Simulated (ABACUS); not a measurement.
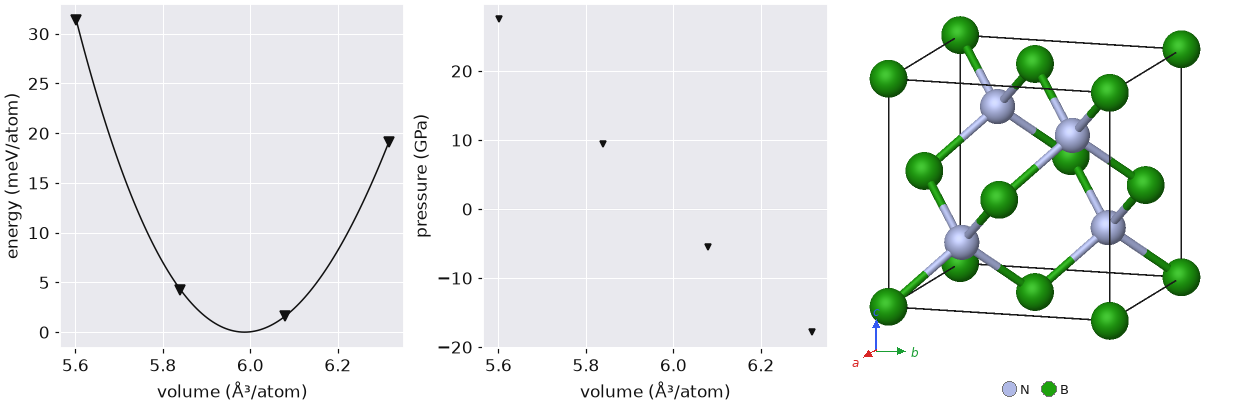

The plot gives the computed energy and pressure against volume for BN, space group F-43m (No. 216). The conventional cell is drawn beside the plot.

Cell as given: a = 2.564 Å, b = 2.564 Å, c = 2.564 Å, α = 60.00°, β = 60.00°, γ = 60.00°; 2 atoms.

Computed with ABACUS 3.10.1: DFT in plane waves or numerical atomic orbitals with pseudopotentials, no spin polarisation; energies at scaled volumes of the given cell, shape and fractions fixed, counted from the fit's minimum, third-order Birch-Murnaghan fit. Level: BP86.

| setting | value |
| --- | --- |
| k mesh | 10×10×10 |
| occupations | Fermi–Dirac |
| smearing width | 0.05 eV |
| potentials | PseudoDojo NC SR 0.5 PBE stringent |
| wave cutoff | 1143 eV |
| density cutoff | 4572 eV |
| program settings | basis pw |

Question: How stiff is the solid, and where is its volume at rest?

Answer: A third-order Birch–Murnaghan fit gives V0 = 5.99 Å³/atom, B0 = 366 GPa and B′ = 3.7.

Question: How does the pressure vary with volume?

Answer: It falls from 27.48 GPa at volume 5.6017 Å³/atom to −17.84 GPa at 6.3168 Å³/atom, and changes sign near 5.99 Å³/atom.

The computed values:

| volume (Å³/atom) | energy (meV/atom) | pressure (GPa) |
| --- | --- | --- |
| 5.6017 | 31.40 | 27.48 |
| 5.8401 | 4.27 | 9.47 |
| 6.0785 | 1.57 | −5.47 |
| 6.3168 | 19.15 | −17.84 |

Timing: 5 timed runs behind this (BP86 equation of state; inputs of 2 atoms) took 0.77 to 4 s of wall time each (median 1.1 s), on 4 MPI ranks of AMD EPYC 9R45 (Zen 5). Launch command: `OMP_NUM_THREADS=1 mpirun -np 4 abacus > log`. The hosts were shared, so the times are rough.
